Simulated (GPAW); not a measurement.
# What local fields do to AlP

AlP (space group F4̄3m, No. 216), a = 5.463 Å. GPAW computed the response with LDA, in the random-phase approximation with local fields, on a mesh of 16 × 16 × 16 k-points, with Lorentzian lines of 0.20 eV full width, widened afterwards by a Gaussian of 0.30 eV to dampen the ripples of the k-mesh.

An outer field makes the electrons answer unevenly within the cell, and that unevenness acts back on them. Leaving it out gives the dashed curve.

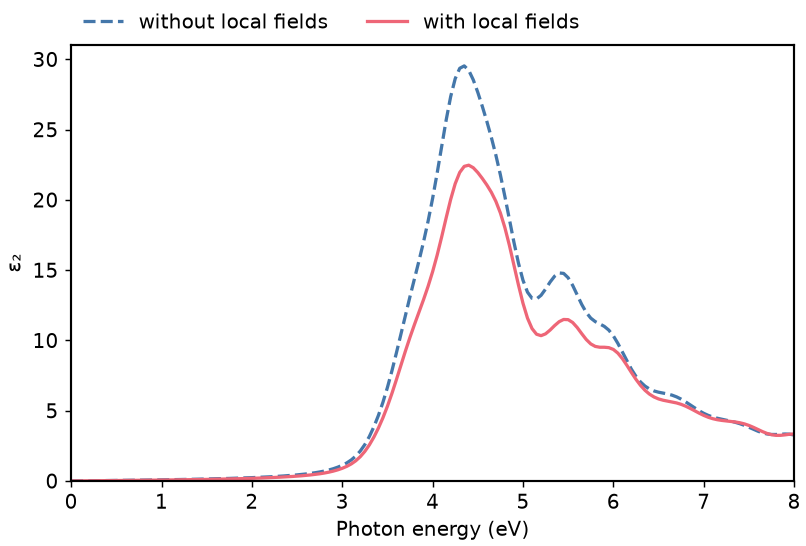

Local fields take the electrons' dielectric constant ε∞ from 9.02 to 7.82, a change of −13.4 %. Over the range shown they shrink the area under ε₂ by 17 %. The tallest peak of ε₂ stays near 4.4 eV while its height goes from 29.5 to 22.5.

Small bumps, above all near the onset, can be left over from the k-mesh. Excitons are missing, so measured absorption is stronger near its onset. The smallest gap of all, 1.45 eV on the mesh, is indirect; the weak absorption that sets in there needs phonons and is missing here. LDA as a rule gives too small gaps, so direct absorption probably starts at a higher energy in the real crystal.

Wall times in the study that this comes from, which may hold more runs than are used here (GPAW, LDA, AlP, 2 atoms, cutoff 450 eV), all on 1 thread of Arm Neoverse V2, shared host:

| run | k-mesh | local-field cutoff | wall time |
| --- | --- | --- | --- |
| SCF | 7×7×7 | – | 2.4 s |
| states at fixed density | 16×16×16 | – | 49 s |
| dielectric function | 16×16×16 | 60 eV | 4.2 s |

Each time is that of one step. Some steps read the files of earlier runs, which need not all be listed here.
